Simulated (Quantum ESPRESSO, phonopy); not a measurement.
# Al: free energy at 0 K against volume, fitted and tested on a withheld row

System: Al, 1 Al in the cell, space group Fm-3m. From the study “Al (Fm-3m): phonons against volume”.

Method: DFT PBEsol, scalar-relativistic, plane waves, GBRV ultrasoft pseudopotentials (Quantum ESPRESSO 7.5). Settings shared by all rows: cutoff 40 Ry. The q-mesh is coarse, and the expansion can converge slowly with it.

Computed values, one withheld:

| volume (Å³/atom) | free energy at 0 K (meV/atom) |
| --- | --- |
| 15.676 | 6.99 |
| 15.918 | ? |
| 16.161 | 0.53 |
| 16.646 | 1.65 |
| 16.969 | 6.03 |

**Question.** Fit the rows given and predict the free energy at 0 K at volume = 15.918 Å³/atom.

**Law.** Energy against volume follows the Birch–Murnaghan form, which is a polynomial in the Eulerian strain: second order (which fixes B′ at 4), a parabola in t = (V/16.161)^(−2/3) − 1. In symbols, E = c0 + c1 t + c2 t², with free energy at 0 K in meV/atom.

**Fit.** Least squares on 4 rows gives c0 = 0.53938, c1 = 124.337 and c2 = 9252.34.

```csv
volume (Å³/atom),t,computed,fit,computed − fit
15.676,0.020521,6.99,6.987,0.003
16.161,0,0.53,0.539,-0.009
16.646,-0.01952,1.65,1.638,0.012
16.969,-0.032002,6.03,6.036,-0.006
```

The slope vanishes at t = -0.006719, so the minimum lies at V = 16.161 × (1 + t)^(−3/2) = 16.33 Å³/atom. There B = V d²E/dV² = (4/9)(1 + t)² (d²E/dt²) / V = 79.6 GPa.

**Prediction.** At volume = 15.918 Å³/atom, t = 0.010151, so the law predicts 2.755 meV/atom. The computed value is 2.73 meV/atom, 0.025 below the prediction. The row lies between fitted rows, so this is an interpolation.

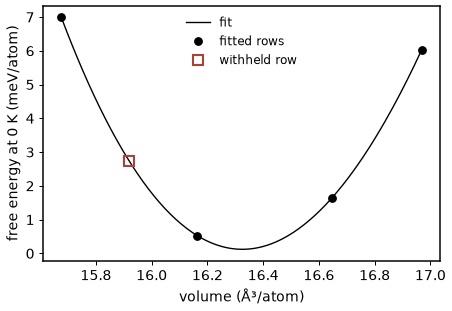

The rows, the fitted law and the withheld row.

Measured cost of this study's runs, whether or not they are used above (Quantum ESPRESSO's pw.x, PBEsol, Al, cutoff 40 Ry), all on 8 MPI ranks of Arm Neoverse N1, shared host:

| run | atoms | k-mesh | supercell | runs | wall time |
| --- | --- | --- | --- | --- | --- |
| SCF | 1 | 8×8×8 | – | 1 | 1.4 s |
| cell relaxation | 1 | 16×16×16 | – | 1 | 7 s |
| SCF | 1 | 16×16×16 | – | 6 | 2.4 s each |
| SCF | 27 in the unit cell | 5×5×5 | 3×3×3 | 5 | 3.1 to 5.1 min each |

[Logs are printed without paths, hosts, clocks, repeated set-up lines and the standing remarks that a program may print on its own settings, such as how far it seeks lower states.]

[Hosts, paths, dates, database ids (printed as entryN), source tags and the programs' standing remarks are cut or masked in the printed files.]

[A step with changed settings may run another functional than the one named; its input shows which.]
